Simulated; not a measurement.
## Ag_Si (−1) in a 54-atom cell of SiC (F-43m)

How does the lattice of SiC (F-43m) respond to Ag_Si at charge −1, and which states lie at the filling edge? The model is a cell of 54 host atoms with 1 Si taken out and 1 Ag put in.

Method: plane-wave PAW DFT, r2SCAN; relaxation and single points of a defect supercell at fixed charge in a uniform background.

### 1. Starting point

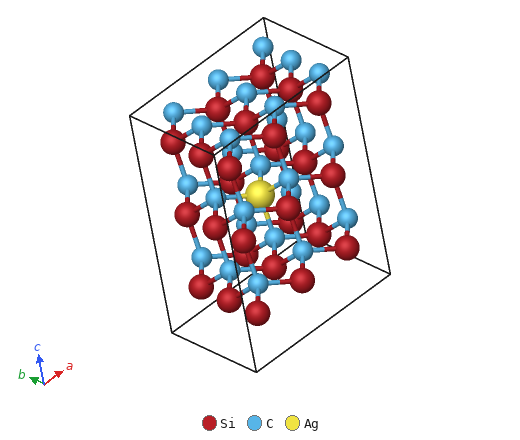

The starting structure, seen slightly off an axis (silicon red, carbon blue, silver yellow).

The cell holds 54 atoms: 26 Si, 27 C and 1 Ag. Cell: a = 9.242 Å, b = 9.242 Å, c = 9.242 Å, α = 60.0°, β = 60.0°, γ = 60.0°. It derives from SiC (space group F-43m). Nearest the centre at fractional (0.333, 0.667, 0.667): Ag35 at 0.00 Å, C30 at 1.89 Å, C34 at 1.89 Å, C36 at 1.89 Å, C18 at 1.89 Å, Si25 at 3.08 Å, Si23 at 3.08 Å, Si13 at 3.08 Å. The cell carries charge −1.

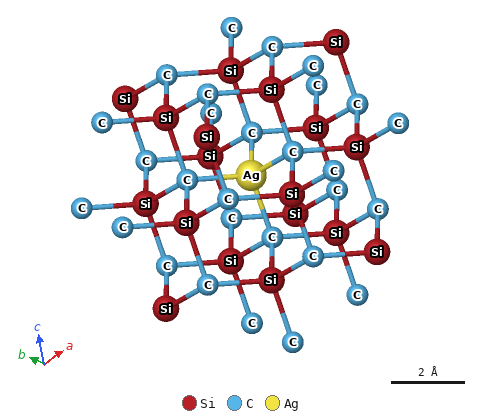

The atoms within 5 Å of the centre.

Screening for the image-charge correction: ε∞ = 7.06, ε0 = 10.43, computed on the host (DFPT, PBEsol, on the r2SCAN cell), and a cell off the functional's own equilibrium shifts the ionic part.

The cell's shortest repeat is 9.2 Å.

The total moment is held at 2 μB.

### 2. Geometry, r2SCAN

Each atom starts 0.05 Å or so off its site in a random direction: a symmetric start keeps its symmetry, and would miss off-centre moves and Jahn–Teller distortions. Forces are taken on a 2×2×2 shifted mesh. The cell holds 1 electron more than the neutral one, with a uniform background that keeps it neutral on the whole. The moment is locked at 2 μB to get this spin state; other moments, where tried, are runs of their own.

Contents of qm1_M2.relax/input.yaml:

```yaml
crystal:
  lattice:
    - [0.0, 6.53488873, 6.53488873]
    - [6.53488873, 0.0, 6.53488873]
    - [6.53488873, 6.53488873, 0.0]
  atoms:
    - { symbol: Si, position: [0.0, 0.0, 0.0] }
    - { symbol: C, position: [0.08333333, 0.08333333, 0.08333333] }
    - { symbol: Si, position: [0.0, 0.0, 0.33333333] }
    - { symbol: C, position: [0.08333333, 0.08333333, 0.41666667] }
    - { symbol: Si, position: [0.0, 0.0, 0.66666667] }
    - { symbol: C, position: [0.08333333, 0.08333333, 0.75] }
    - { symbol: Si, position: [0.0, 0.33333333, 0.0] }
    - { symbol: C, position: [0.08333333, 0.41666667, 0.08333333] }
    - { symbol: Si, position: [0.0, 0.33333333, 0.33333333] }
    - { symbol: C, position: [0.08333333, 0.41666667, 0.41666667] }
    - { symbol: Si, position: [0.0, 0.33333333, 0.66666667] }
    - { symbol: C, position: [0.08333333, 0.41666667, 0.75] }
    - { symbol: Si, position: [0.0, 0.66666667, 0.0] }
    - { symbol: C, position: [0.08333333, 0.75, 0.08333333] }
    - { symbol: Si, position: [0.0, 0.66666667, 0.33333333] }
    - { symbol: C, position: [0.08333333, 0.75, 0.41666667] }
    - { symbol: Si, position: [0.0, 0.66666667, 0.66666667] }
    - { symbol: C, position: [0.08333333, 0.75, 0.75] }
    - { symbol: Si, position: [0.33333333, 0.0, 0.0] }
    - { symbol: C, position: [0.41666667, 0.08333333, 0.08333333] }
    - { symbol: Si, position: [0.33333333, 0.0, 0.33333333] }
    - { symbol: C, position: [0.41666667, 0.08333333, 0.41666667] }
    - { symbol: Si, position: [0.33333333, 0.0, 0.66666667] }
    - { symbol: C, position: [0.41666667, 0.08333333, 0.75] }
    - { symbol: Si, position: [0.33333333, 0.33333333, 0.0] }
    - { symbol: C, position: [0.41666667, 0.41666667, 0.08333333] }
    - { symbol: Si, position: [0.33333333, 0.33333333, 0.33333333] }
    - { symbol: C, position: [0.41666667, 0.41666667, 0.41666667] }
    - { symbol: Si, position: [0.33333333, 0.33333333, 0.66666667] }
    - { symbol: C, position: [0.41666667, 0.41666667, 0.75] }
    - { symbol: Si, position: [0.33333333, 0.66666667, 0.0] }
    - { symbol: C, position: [0.41666667, 0.75, 0.08333333] }
    - { symbol: Si, position: [0.33333333, 0.66666667, 0.33333333] }
    - { symbol: C, position: [0.41666667, 0.75, 0.41666667] }
    - { symbol: Ag, position: [0.33333333, 0.66666667, 0.66666667] }
    - { symbol: C, position: [0.41666667, 0.75, 0.75] }
    - { symbol: Si, position: [0.66666667, 0.0, 0.0] }
    - { symbol: C, position: [0.75, 0.08333333, 0.08333333] }
    - { symbol: Si, position: [0.66666667, 0.0, 0.33333333] }
    - { symbol: C, position: [0.75, 0.08333333, 0.41666667] }
    - { symbol: Si, position: [0.66666667, 0.0, 0.66666667] }
    - { symbol: C, position: [0.75, 0.08333333, 0.75] }
    - { symbol: Si, position: [0.66666667, 0.33333333, 0.0] }
    - { symbol: C, position: [0.75, 0.41666667, 0.08333333] }
    - { symbol: Si, position: [0.66666667, 0.33333333, 0.33333333] }
    - { symbol: C, position: [0.75, 0.41666667, 0.41666667] }
    - { symbol: Si, position: [0.66666667, 0.33333333, 0.66666667] }
    - { symbol: C, position: [0.75, 0.41666667, 0.75] }
    - { symbol: Si, position: [0.66666667, 0.66666667, 0.0] }
    - { symbol: C, position: [0.75, 0.75, 0.08333333] }
    - { symbol: Si, position: [0.66666667, 0.66666667, 0.33333333] }
    - { symbol: C, position: [0.75, 0.75, 0.41666667] }
    - { symbol: Si, position: [0.66666667, 0.66666667, 0.66666667] }
    - { symbol: C, position: [0.75, 0.75, 0.75] }
  host:
    repeats: [3, 3, 3]
    atoms:
      - { symbol: Si, position: [0.0, 0.0, 0.0] }
      - { symbol: C, position: [0.25, 0.25, 0.25] }
total_charge: -1
basis:
  ecutwfc: 500
  xc_grid: 2
hamiltonian:
  xc: r2scan
  pseudopotentials: { kind: paw, paw: { folder: soft_1 } }
kpoints:
  mp_grid: { grid: [2, 2, 2], shift: [0.5, 0.5, 0.5] }
magnetization:
  spin_polarized: true
  initial_magnetization: 2
  spin_locking: { lock_magnetization: hard }
scf:
  occupations: { method: fixed }
  max_iter: 60
output:
  forces: true
  charged_corrections:
    epsilon: 7.06
    static_epsilon: 10.43
    defect_position: [0.333333, 0.666667, 0.666667]
relax:
  f_tol: 0.02
  max_steps: 80
  random_displacement: { amplitude: 0.05, seed: 1655 }
checkpoint:
  write: "../qm1_M2.relax.run"
  compress: false
  write_wavefunctions: true
  write_every: 100000
```

On the command line:

```sh
dft run input.yaml --threads 4 --pin off --max-ram 7536MiB --backend cpu --events-out ev --progress --plain --runs-dir out
```

Numbers of over 12 decimals in the logs are rounded to 6 here.

What it wrote:

```text
[... repeated set-up lines and file paths are left out, and long positions are rounded to six places ...]
Warning: This run holds its total moment fixed (magnetization.spin_locking.lock_magnetization: hard) and mixes its density by anderson or broyden (scf.mixing.algorithm, typed or taken by auto). [...]
Engine: dft, aarch64-unknown-linux-gnu
Pseudopotentials: kind: paw
Pseudopotential: Si, paw, valence charge 4, recommended cutoff 500 eV (meta_gga), soft_1/Si.paw
Pseudopotential: C, paw, valence charge 4, recommended cutoff 500 eV (meta_gga), soft_1/C.paw
Pseudopotential: Ag, paw, valence charge 19, recommended cutoff 500 eV (meta_gga), soft_1/Ag.paw
Functional definition: r2SCAN
  parameter k0 = 0.174
  parameter k1 = 0.065
  parameter a1 = 4.9479
  exchange = r2scan_x(k0 = k0, k1 = k1, a1 = a1)
  correlation = r2scan_c
Crystal: 54 atoms, lattice volume = 558.142 Å³
Basis set: ecut = 500 eV, 14163 PW (Γ), exchange–correlation on 144×144×144 points (8 copies of the dense FFT grid, shifted against one another)
Bands: 171, of which v1, the nominal top of the filled ones, is band 116 counted from 1 (115 counted from 0)
Symmetry: 1 space group operations
k-points: 4 of 8 (time reversal used)
Non-local potential: Si, projectors of the file, l = 0: 2, l = 1: 2, l = 2: 1
Non-local potential: C, projectors of the file, l = 0: 2, l = 1: 2, l = 2: 1
Non-local potential: Ag, projectors of the file, l = 0: 3, l = 1: 2, l = 2: 2, l = 3: 1
PAW form: soft (Blöchl's): semilocal exchange-correlation on the pseudo side does not see the compensation charge
PAW frozen core: Si, regenerated for the run's functional (the file was generated under x = pbe(κ = 0.804, μ = 0.219515), c = pbe(β = 0.066725))
PAW frozen core: C, regenerated for the run's functional (the file was generated under x = pbe(κ = 0.804, μ = 0.219515), c = pbe(β = 0.066725))
PAW frozen core: Ag, regenerated for the run's functional (the file was generated under x = pbe(κ = 0.804, μ = 0.219515), c = pbe(β = 0.066725))
PAW one-centre angular grid: Si, 302 points (default); XC on 160 Gauss nodes
PAW one-centre angular grid: C, 302 points (default); XC on 219 of its mesh's 2255 points in the sphere
PAW one-centre angular grid: Ag, 590 points (default); XC on 160 Gauss nodes
Initial density: superposition of atomic densities (chi_scale 0.1, normalization cell)
Starting moments: Σ|m| = 2 μB on 54 of 54 sites
Initial wavefunctions: pseudopotential atomic-orbital guess
Functional: x = r2scan, c = r2scan; τ floored in thin density (d = 2e-4 eV/Å³)
SCF iter   1: F=—  HF=-31048.679283 eV  |F-HF|=—  |Δ(HF+E_count)|=         —  Δρ=8.23e-2 (↑7.56e-2 ↓8.23e-2)  dr2=1.79e2  dr2_τ=4.02e0  dr2_m=2.83e-1  M=2.000 μB ∫|m|=2.000 μB  β_m=1.20  ethr=3.10e-3  ⟨swp⟩=5.0  Hψ=4736  notcnv=0  defer=408
preconditioner: auto → Resta (q_TF=auto, 2.357 Å⁻¹)  ε∞=4.1  [insulator: Δε(μ)=0.015 eV  Ē_g=13.437 eV  n_scr=136 (ndim 8)  ℏωp=23.5 eV  f_vac=0.000  ε∞_Penn≈4.1]
spin=Collinear: Resta preconditioning applied to the charge; magnetization (m = ρ↑ − ρ↓) channel mixes plain (no charge-response kernel on spin).
SCF iter   2: F=—  HF=-31016.817088 eV  |F-HF|=—  |Δ(HF+E_count)|=    3.19e1  Δρ=4.28e-2 (↑4.28e-2 ↓4.17e-2)  dr2=4.69e1  dr2_τ=2.87e-1  dr2_m=8.01e-2  M=2.000 μB ∫|m|=2.068 μB  β_m=1.20  ethr=3.10e-3  ⟨swp⟩=3.5  Hψ=2542  notcnv=0  defer=420  κ⁻¹=1.0e0(r=1)
SCF iter   3: F=—  HF=-31008.775504 eV  |F-HF|=—  |Δ(HF+E_count)|=    8.04e0  Δρ=2.23e-2 (↑2.23e-2 ↓2.22e-2)  dr2=1.10e1  dr2_τ=4.20e-2  dr2_m=4.01e-3  M=2.000 μB ∫|m|=2.080 μB  β_m=1.20  ethr=3.10e-3  ⟨swp⟩=2.6  Hψ=2307  notcnv=0  defer=417  κ⁻¹=1.3e-1(r=2)
SCF iter   4: F=—  HF=-31008.336024 eV  |F-HF|=—  |Δ(HF+E_count)|=   4.39e-1  Δρ=1.08e-2 (↑1.08e-2 ↓1.07e-2)  dr2=1.48e0  dr2_τ=9.10e-3  dr2_m=2.59e-3  M=2.000 μB ∫|m|=2.101 μB  β_m=1.20  ethr=3.10e-3  ⟨swp⟩=2.0  Hψ=2176  notcnv=0  defer=417  κ⁻¹=3.1e-3(r=3)
SCF iter   5: F=—  HF=-31008.596383 eV  |F-HF|=—  |Δ(HF+E_count)|=   2.60e-1  Δρ=4.28e-3 (↑4.20e-3 ↓4.28e-3)  dr2=2.38e-1  dr2_τ=1.82e-3  dr2_m=2.04e-3  M=2.000 μB ∫|m|=2.070 μB  β_m=1.20  ethr=6.37e-4  ⟨swp⟩=2.0  Hψ=1005  notcnv=0  defer=423  κ⁻¹=1.1e-3(r=4)
SCF iter   6: F=—  HF=-31008.637238 eV  |F-HF|=—  |Δ(HF+E_count)|=   4.09e-2  Δρ=9.45e-4 (↑9.45e-4 ↓8.97e-4)  dr2=1.70e-2  dr2_τ=1.84e-4  dr2_m=5.14e-4  M=2.000 μB ∫|m|=2.067 μB  β_m=1.20  ethr=1.02e-4  ⟨swp⟩=2.8  Hψ=1796  notcnv=0  defer=424  κ⁻¹=1.2e-4(r=5)
SCF iter   7: F=—  HF=-31008.638648 eV  |F-HF|=—  |Δ(HF+E_count)|=   1.41e-3  Δρ=5.71e-4 (↑5.68e-4 ↓5.71e-4)  dr2=4.42e-3  dr2_τ=3.26e-5  dr2_m=1.05e-5  M=2.000 μB ∫|m|=2.075 μB  β_m=1.20  ethr=7.34e-6  ⟨swp⟩=2.5  Hψ=1710  notcnv=0  defer=424  κ⁻¹=2.4e-5(r=6)
SCF iter   8: F=—  HF=-31008.639337 eV  |F-HF|=—  |Δ(HF+E_count)|=   6.89e-4  Δρ=3.17e-4 (↑3.14e-4 ↓3.17e-4)  dr2=1.18e-3  dr2_τ=1.42e-5  dr2_m=1.91e-5  M=2.000 μB ∫|m|=2.077 μB  β_m=1.20  ethr=1.91e-6  ⟨swp⟩=2.9  Hψ=2211  notcnv=0  defer=424  κ⁻¹=4.2e-6(r=7)
SCF iter   9: F=—  HF=-31008.639791 eV  |F-HF|=—  |Δ(HF+E_count)|=   4.54e-4  Δρ=8.00e-5 (↑7.65e-5 ↓8.00e-5)  dr2=9.81e-5  dr2_τ=6.10e-7  dr2_m=2.00e-6  M=2.000 μB ∫|m|=2.075 μB  β_m=1.20  ethr=5.07e-7  ⟨swp⟩=2.0  Hψ=1923  notcnv=0  defer=424  κ⁻¹=8.1e-7(r=8)
SCF iter  10: F=—  HF=-31008.639830 eV  |F-HF|=—  |Δ(HF+E_count)|=   3.89e-5  Δρ=3.71e-5 (↑3.71e-5 ↓3.50e-5)  dr2=1.95e-5  dr2_τ=2.08e-7  dr2_m=3.29e-7  M=2.000 μB ∫|m|=2.074 μB  β_m=1.20  ethr=4.23e-8  ⟨swp⟩=2.5  Hψ=1696  notcnv=0  defer=424  κ⁻¹=9.8e-7(r=8)
SCF iter  11: F=-31008.639828 eV  HF=-31008.639830 eV  |F-HF|=1.69e-6  |Δ(HF+E_count)|=   1.39e-7  Δρ=1.61e-5 (↑1.61e-5 ↓1.59e-5)  dr2=4.41e-6  dr2_τ=2.91e-8  dr2_m=3.05e-8  M=2.000 μB ∫|m|=2.074 μB  ethr=4.31e-9  ⟨swp⟩=4.0  Hψ=3862  notcnv=0
SCF 1 converged in 11 iterations: F = -31008.639828 eV  dr2 = 4.41e-6
  greatest PAW one-centre occupation: 1.005 electrons in one spin orbital (limit 2), on the Ag atom at site 34 (counted from 0), in its partial waves of l = 0
relax step   1: F+E_penalty+E_count = -31008.63982832 eV  Δ(F+E_penalty+E_count) = +0.000e0 eV  max|allowed force component| = 4.771e0 eV/Å  Δτ_max = 0.0000 Å  (11 SCF iters, dr2 threshold 1.00e-5 eV, accepted)
[... the SCF cycles and remarks between the steps are left out from here to the last step ...]
relax step   2: F+E_penalty+E_count = -31012.38275687 eV  Δ(F+E_penalty+E_count) = -3.743e0 eV  max|allowed force component| = 2.033e0 eV/Å  Δτ_max = 0.1564 Å  (7 SCF iters, dr2 threshold 1.00e-4 eV, accepted)
relax step   3: F+E_penalty+E_count = -31013.41434122 eV  Δ(F+E_penalty+E_count) = -1.032e0 eV  max|allowed force component| = 2.660e-1 eV/Å  Δτ_max = 0.1068 Å  (7 SCF iters, dr2 threshold 1.00e-4 eV, accepted)
relax step   4: F+E_penalty+E_count = -31013.43748235 eV  Δ(F+E_penalty+E_count) = -2.314e-2 eV  max|allowed force component| = 5.485e-2 eV/Å  Δτ_max = 0.0251 Å  (7 SCF iters, dr2 threshold 4.42e-6 eV, accepted)
SCF iter   1: F=—  HF=-31013.438549 eV  |F-HF|=—  |Δ(HF+E_count)|=         —  Δρ=1.38e-4 (↑1.30e-4 ↓1.38e-4)  dr2=4.26e-4  dr2_τ=1.10e-4  dr2_m=3.09e-6  M=2.000 μB ∫|m|=2.113 μB  β_m=1.20  ethr=2.67e-6  ⟨swp⟩=5.0  Hψ=2555  notcnv=0  defer=423
SCF iter   2: F=—  HF=-31013.438755 eV  |F-HF|=—  |Δ(HF+E_count)|=   2.06e-4  Δρ=9.57e-5 (↑9.45e-5 ↓9.57e-5)  dr2=2.13e-4  dr2_τ=3.86e-7  dr2_m=2.01e-7  M=2.000 μB ∫|m|=2.113 μB  β_m=1.20  ethr=1.83e-7  ⟨swp⟩=2.0  Hψ=2360  notcnv=0  defer=423  κ⁻¹=1.0e0(r=1)
SCF iter   3: F=—  HF=-31013.438724 eV  |F-HF|=—  |Δ(HF+E_count)|=   3.12e-5  Δρ=4.99e-5 (↑4.99e-5 ↓4.96e-5)  dr2=5.95e-5  dr2_τ=2.19e-7  dr2_m=5.61e-8  M=2.000 μB ∫|m|=2.113 μB  β_m=1.20  ethr=9.20e-8  ⟨swp⟩=2.8  Hψ=1733  notcnv=0  defer=406  κ⁻¹=2.3e-1(r=2)
SCF iter   4: F=—  HF=-31013.438474 eV  |F-HF|=—  |Δ(HF+E_count)|=   2.50e-4  Δρ=1.74e-5 (↑1.74e-5 ↓1.72e-5)  dr2=9.62e-6  dr2_τ=2.77e-8  dr2_m=1.82e-8  M=2.000 μB ∫|m|=2.113 μB  β_m=1.20  ethr=2.57e-8  ⟨swp⟩=2.2  Hψ=1610  notcnv=0  defer=389  κ⁻¹=1.3e-2(r=3)
SCF iter   5: F=—  HF=-31013.438474 eV  |F-HF|=—  |Δ(HF+E_count)|=   2.87e-7  Δρ=7.41e-6 (↑7.41e-6 ↓6.83e-6)  dr2=1.32e-6  dr2_τ=6.20e-9  dr2_m=1.18e-8  M=2.000 μB ∫|m|=2.113 μB  β_m=1.20  ethr=4.15e-9  ⟨swp⟩=2.0  Hψ=1651  notcnv=0  defer=389  κ⁻¹=3.3e-3(r=4)
SCF iter   6: F=—  HF=-31013.438474 eV  |F-HF|=—  |Δ(HF+E_count)|=   1.53e-7  Δρ=4.09e-6 (↑3.84e-6 ↓4.09e-6)  dr2=2.86e-7  dr2_τ=1.45e-9  dr2_m=2.92e-9  M=2.000 μB ∫|m|=2.113 μB  β_m=1.20  ethr=5.67e-10  ⟨swp⟩=2.1  Hψ=1547  notcnv=0  defer=389  κ⁻¹=8.5e-4(r=5)
SCF iter   7: F=-31013.438474 eV  HF=-31013.438474 eV  |F-HF|=1.33e-8  |Δ(HF+E_count)|=   5.35e-8  Δρ=2.21e-6 (↑2.20e-6 ↓2.21e-6)  dr2=8.74e-8  dr2_τ=4.84e-10  dr2_m=4.97e-10  M=2.000 μB ∫|m|=2.113 μB  ethr=4.31e-11  ⟨swp⟩=4.0  Hψ=3882  notcnv=0
SCF 5 converged in 7 iterations: F = -31013.438474 eV  dr2 = 8.74e-8
relax step   5: F+E_penalty+E_count = -31013.43847381 eV  Δ(F+E_penalty+E_count) = -9.915e-4 eV  max|allowed force component| = 9.339e-3 eV/Å  Δτ_max = 0.0025 Å  (7 SCF iters, accepted)
NSCF: frozen V_eff on 4 k-points
the band table was solved once a step of the walk had ended and its energy, with any forces and stress, was formed, with the checks that follow a solve (7897 applications of the Hamiltonian). They found nothing against the state; [...]
iter 1 solved again at ethr=3.77e-11 eV; its pass at ethr=3.10e-3 eV (dr2=8.74e-8 eV) is discarded
SCF iter   1: F=—  HF=-31013.438474 eV  |F-HF|=—  |Δ(HF+E_count)|=         —  Δρ=2.21e-6 (↑2.20e-6 ↓2.21e-6)  dr2=8.74e-8  dr2_τ=4.84e-10  dr2_m=4.98e-10  M=2.000 μB ∫|m|=2.113 μB  β_m=1.20  ethr=3.77e-11  ⟨swp⟩=1.0  Hψ=3808  notcnv=0
SCF iter   2: F=-31013.438474 eV  HF=-31013.438474 eV  |F-HF|=1.32e-8  |Δ(HF+E_count)|=   1.02e-8  Δρ=1.63e-6 (↑1.63e-6 ↓1.63e-6)  dr2=4.63e-8  dr2_τ=2.47e-10  dr2_m=2.00e-11  M=2.000 μB ∫|m|=2.113 μB  ethr=3.77e-11  ⟨swp⟩=3.0  Hψ=2865  notcnv=0
SCF 6 converged in 2 iterations: F = -31013.438474 eV  dr2 = 4.63e-8
NSCF: frozen V_eff on 4 k-points
the band table was solved once a step of the walk had ended and its energy, with any forces and stress, was formed, with the checks that follow a solve (5054 applications of the Hamiltonian). They found nothing against the state; [...]
SCF converged after 2 iterations
Stability not checked: this state was not tested for a lower state beside it, because the mixer in use, unlike msr1, does not test its closes by its own steps (another_mixer; see scf.mixing.algorithm and scf.lower_state_search)
Magnetization: 2.0000 μB (117.0000 up, 115.0000 down)
Absolute magnetization: 2.1194 μB (∫|ρ↑−ρ↓|, with the PAW one-centre terms)
Spin contamination: 0.0102 ħ² per cell (⟨S²⟩ above its minimum at these occupations)
Per-site moments (μB) at R_I (Å): [(-0.000124355, 0.777492), (0.000907632, 0.779349), (-0.000144374, 0.777519), [... 51 left out ...]
Free energy (F): -31013.438474 eV
Harris-Foulkes:  -31013.438474 eV  (|F-HF|=1.32e-8)
Internal energy: -31013.438474 eV  (E = F + TS)
E sigma→0 (E₀):  -31013.438474 eV
Fermi energy:    10.872490 (↑ 10.686943, ↓ 10.872490) eV
--- Per-component energies (eV) ---
  E_band       = 351.984432
  E_kinetic    = 4063.560965
  E_local      = -6506.773934  (includes V_loc(G=0)·N_el)
  E_nonlocal   = 1206.237802
  E_hartree    = 2783.766106
  E_xc         = -2850.591150
  E_vxc        = -3371.433880  (∫ρ·V_xc dr)
  E_paw        = -20196.775698  (= ΣΔE_a)
  E_vpaw       = -770.385673  (= ΣTr[D̂ρ^β])
  E_aug_tail   = 0.000530  (compensation charges beyond the density's cutoff)
  E_vtau       = 163.247917  (kinetic-family band-sum trace: ∫τ·v_τ [+ j·A + Jᵃ·Aᵃ] dr)
  E_ewald      = -9509.697634
  E_core_change = -3.165461  (= ΣΔE_core)
  E_smearing   = -0.000000  (= −TS)
  E_closure    = -0.000000  (closes the sum)
  E_deformation_potential = -18.312520  (in the stress; not in F)
  Σ components = -31013.438474   (vs F -31013.438474, Δ=0.00e0)
--- Forces (eV/Å), atoms counted from 1 ---
  atom   1  Si     0.00141397     0.00052297     0.00605188
  atom   2  C      0.00333952     0.00048731    -0.00088296
  [... 2 atoms left out ...]
  atom   5  Si    -0.00139083    -0.00254489    -0.00634243
  [... 7 atoms left out ...]
  atom  13  Si     0.00043151    -0.00405762    -0.00148990
  [... 4 atoms left out ...]
  atom  18  C      0.00057467    -0.00078110     0.00345324
  [... 4 atoms left out ...]
  atom  23  Si     0.00115042    -0.00332694     0.00082463
  [... 6 atoms left out ...]
  atom  30  C     -0.00312323     0.00210003     0.00062417
  atom  31  Si     0.00285514    -0.00048481    -0.00369307
  [... 2 atoms left out ...]
  atom  34  C     -0.00316452     0.00391978     0.00542557
  atom  35  Ag     0.00462924    -0.00457989    -0.00935226
  atom  36  C     -0.00506748     0.00435167     0.00485264
  [... 16 atoms left out ...]
  atom  53  Si     0.00730082    -0.00121176    -0.00070836
  [... 1 atom left out ...]
  max |Σ_I F_I| component: 1.90e-3 eV/Å
--- Charged-cell corrections in eV (Makov–Payne, q = -1.000 e, ε = 10.430) ---
  F (periodic)     = -31013.438474  (uncorrected; the corrections below are reported, never added to it)
  E_corr1          = +0.242156  (monopole, q²α_M/2εL)
  F Makov-Payne    = -31013.196318  (F + E_corr1; no measured alignment; for a localised charge, not one spread in a band: unchecked)
  no potential alignment in this run, which stands beside a crystal: run the host's input off dft write-host-input, and read the two finished runs by dft place-levels (neither reads a slab, a wire or a sheet, whose cell leaves a vacuum)
--- Band table (eV; the first three rows and the last of 8) ---
  k-point 0 ↑: bands = ["-84.3235", "-46.9191", "-46.9119", "-46.9117", [... 163 left out ...] "18.6475", "18.6481", "18.7223", "18.8727"]
  k-point 1 ↑: bands = ["-84.3235", "-46.9191", "-46.9119", "-46.9117", [... 163 left out ...] "18.3254", "18.4053", "18.5051", "18.6008"]
  [... further k-points left out ...]
--- Relaxed structure (5 steps of the walk, 5 accepted, 0 SCFs on fresh bases) ---
  F+E_penalty+E_count = -31013.43847381 eV   max|allowed force component| = 9.339e-3 eV/Å
  atoms:
    - { symbol: Si, position: [0.000104, -0.000371, -0.000477] }
    - { symbol: C, position: [0.083220, 0.083308, 0.083157] }
    [... 2 atoms left out ...]
    - { symbol: Si, position: [-0.001173, 7.654260683922392e-5, 0.666998] }
    [... 7 atoms left out ...]
    - { symbol: Si, position: [-0.001185, 0.667133, -6.85001921699735e-5] }
    [... 4 atoms left out ...]
    - { symbol: C, position: [0.051847, 0.760547, 0.760426] }
    [... 4 atoms left out ...]
    - { symbol: Si, position: [0.333660, -2.1947214165846107e-5, 0.667046] }
    [... 6 atoms left out ...]
    - { symbol: C, position: [0.427025, 0.385313, 0.760458] }
    - { symbol: Si, position: [0.333665, 0.667173, -0.000170] }
    [... 2 atoms left out ...]
    - { symbol: C, position: [0.427038, 0.760618, 0.385101] }
    - { symbol: Ag, position: [0.333037, 0.666396, 0.666136] }
    - { symbol: C, position: [0.426816, 0.760386, 0.760246] }
    [... 16 atoms left out ...]
    - { symbol: Si, position: [0.666466, 0.667162, 0.667027] }
    [... 1 atom left out ...]
```

The job ended after 4.5 min (4 threads of Arm Neoverse V2, shared host; peak memory 3.4 GiB).

(Part 1 of 2 ends here.)

[Logs are printed without paths, hosts, clocks, repeated set-up lines and the standing remarks that a program may print on its own settings, such as how far it seeks lower states.]

[Hosts, paths, dates, database ids (printed as entryN), source tags and the programs' standing remarks are cut or masked in the printed files.]

[A defect's name tells the site on which it was built; relaxed atoms can leave that site.]

[For some hosts the program warned that the k-mesh of the response run may be too coarse for force constants and the static dielectric constant; such warnings are not shown here.]
